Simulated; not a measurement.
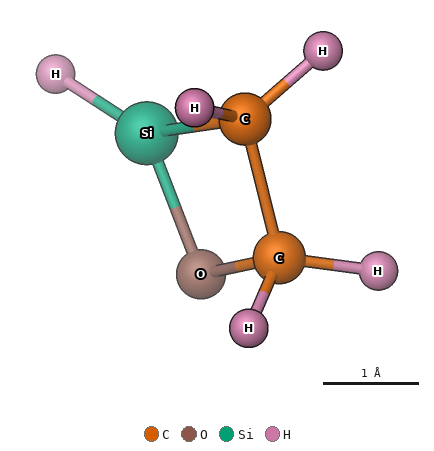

Figure 1. The structure as given in the input (ball-and-stick view, seen at a tilt). Bond lengths as drawn: C–C 1.55 Å, C–H 1.09 Å, C–O 1.49 Å, C–Si 1.83 Å, H–Si 1.48 Å and O–Si 1.60 Å.

Run report: C2H5OSi (charge +1), single-point calculation

The run: single-point calculation of C2H5OSi, charge +1. Method and program: RHF-CCSD(T), frozen core/def2-TZVPP.

The geometry comes from this level: PBE0-D4/def2-TZVP.

### Input file
```yaml
crystal:
  periodic: [false, false, false]
  atoms:
    - {symbol: C, position_ang: [-0.409095, -0.455674, 0.553873]}
    - {symbol: O, position_ang: [0.611109, 0.842718, -1.110952]}
    - {symbol: C, position_ang: [0.947228, 0.209950, 0.195591]}
    - {symbol: Si, position_ang: [-0.886177, 0.295771, -1.043617]}
    - {symbol: H, position_ang: [-1.927898, 0.525268, -2.063781]}
    - {symbol: H, position_ang: [1.756030, -0.497106, 0.025361]}
    - {symbol: H, position_ang: [1.247630, 0.999361, 0.880906]}
    - {symbol: H, position_ang: [-0.402109, -1.546576, 0.595998]}
    - {symbol: H, position_ang: [-0.905855, -0.063990, 1.443652]}
basis:
  gaussian: {orbitals: def2-TZVPP}
total_charge: 1
correlation: {method: ccsd_t}
```

Machine: 2 threads of Arm Neoverse V2, 23 GiB of memory available, shared host.

Command:
```bash
dft run in.yaml --threads 2 --pin off --events-out ev --progress --plain --max-ram 4352MiB
```

### What the program printed
```
Functional definition: HF
  name "HF"
  cite "Fock, Z. Phys. 61, 126 (1930) doi:10.1007/BF01340294"
  parent pbe
  exchange = exact_x
  correlation = 0
1210 factors; integrals over basis functions are off by at most 1.0e-3 eV
mean field evaluation 1: about -12025.9864 eV, gradient 6.0e1 eV
mean field evaluation 2: about -12026.2740 eV, gradient 6.0e1 eV
mean field evaluation 4: about -12033.8821 eV, gradient 5.9e0 eV
mean field evaluation 8: about -12034.0064 eV, gradient 5.8e-1 eV
mean field evaluation 16: about -12025.9851 eV, gradient 6.0e1 eV
mean field -12034.00744589 eV, -442.2416166931 hartree, gradient 2.2e-6 eV, S^2 0.000000; 0 other end points of the search recorded, 0 dependent functions left out
8 core orbitals not correlated: weight in the atoms' cores, before any rotation towards them, 1.000 or more for the frozen orbitals, at most 0.000 for the correlated occupied ones
reference -12034.00744589 eV, -442.2416166931 hartree; 11, 11 occupied and 186, 186 virtual orbitals, 1210 factors
second order -18.03953763 eV of doubles, -0.00000000 eV of singles
cycle   1  -18.23949138 eV  change   -2.0e-1 eV  update   1.0e-1
cycle   2  -18.71463126 eV  change   -4.8e-1 eV  update   3.3e-2
cycle   3  -18.84862940 eV  change   -1.3e-1 eV  update   2.1e-2
cycle   4  -18.83634205 eV  change    1.2e-2 eV  update   6.7e-3
cycle   5  -18.83492440 eV  change    1.4e-3 eV  update   3.7e-3
cycle   6  -18.83642736 eV  change   -1.5e-3 eV  update   1.1e-3
cycle   7  -18.83581003 eV  change    6.2e-4 eV  update   4.1e-4
cycle   8  -18.83578270 eV  change    2.7e-5 eV  update   1.1e-4
cycle   9  -18.83583046 eV  change   -4.8e-5 eV  update   3.7e-5
cycle  10  -18.83581717 eV  change    1.3e-5 eV  update   1.3e-5
```

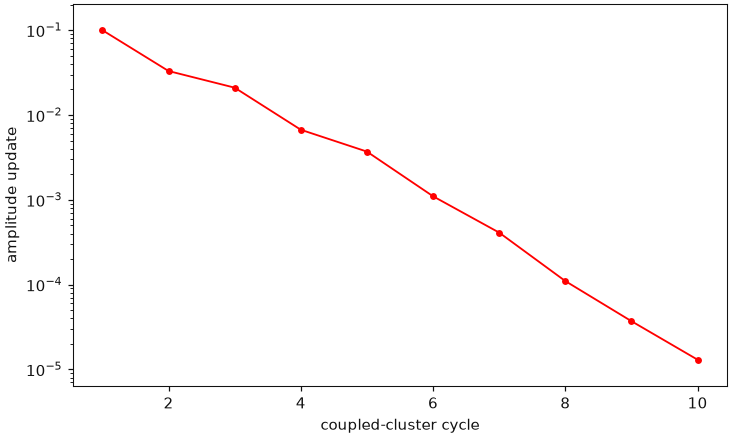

Figure 2. Convergence of the coupled-cluster equations: amplitude update against the coupled-cluster cycle. The residual falls at every step.

```
perturbative correction -0.79369528 eV, -0.0291677634 hartree
Total energy: -12053.63695834 eV, -442.9629879703 hartree
```

### Summary

```csv
quantity,value
outcome,converged
total energy,−12053.6370 eV
mean-field energy,−12034.0074 eV
CCSD correlation,−18.8358 eV
(T) correction,−0.7937 eV
T1 diagnostic,0.016
SCF solution under orbital rotations,stable
wall time,67 s (CPU time 2.2 min)
peak memory,2.6 GiB
```
